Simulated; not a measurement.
System: PtTe, space group R-3m (No. 166), 4 atoms in the primitive cell.

```cif
data_structure
_symmetry_space_group_name_H-M 'P 1'
_symmetry_Int_Tables_number 1
_cell_length_a 7.0431
_cell_length_b 7.0431
_cell_length_c 7.0431
_cell_angle_alpha 32.682
_cell_angle_beta 32.682
_cell_angle_gamma 32.682
_cell_volume 90.60
loop_
_atom_site_label
_atom_site_type_symbol
_atom_site_fract_x
_atom_site_fract_y
_atom_site_fract_z
_atom_site_occupancy
Pt1 Pt 0.12967 0.12967 0.12967 1
Pt2 Pt 0.87033 0.87033 0.87033 1
Te1 Te 0.40200 0.40200 0.40200 1
Te2 Te 0.59800 0.59800 0.59800 1
```

PBEsol, all-electron LAPW, no spin polarisation, no spin-orbit coupling, 8×8×8 k mesh, Fermi-Dirac smearing of 0.05 eV.

What does the calculation give for the electronic structure? The path is Γ–L–B1.

A metal: 4 bands cross the Fermi level along this path. Bands cross the Fermi level on every line of the path. At B1 the nearest levels lie 0.38 eV below and 1.11 eV above the Fermi level.

Spin-orbit coupling is left out, which matters for Pt and Te. Bands are joined in order of energy, so crossings between the computed points show as kinks or gaps. In reduced coordinates of the cell that was run, L is (0.5, 0, 0) and B1 is (0.5, 0.186, −0.186).

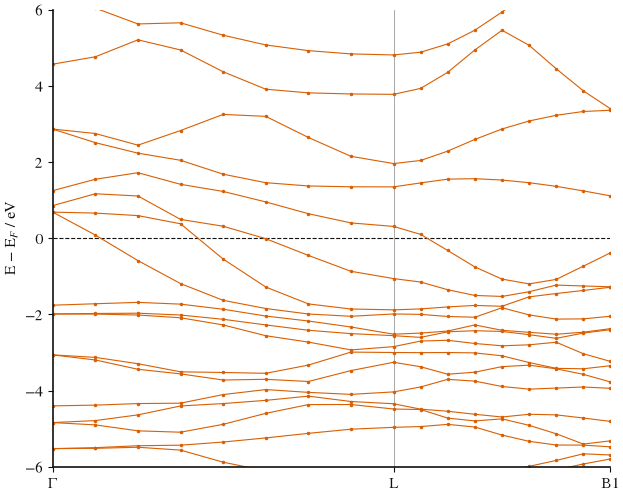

Band structure. Energies are counted from the Fermi level.

Timing: the PBEsol band structure behind this (4 atoms in its input) took 66 s of wall time on 2 threads of Arm Neoverse V2, with a peak memory of 0.95 GiB. Command: `dft run input.yaml --threads 2 --pin off --max-ram 8192MiB --backend cpu --events-out ev --progress --plain --runs-dir out`. The host was shared with other jobs. The program was a development build.
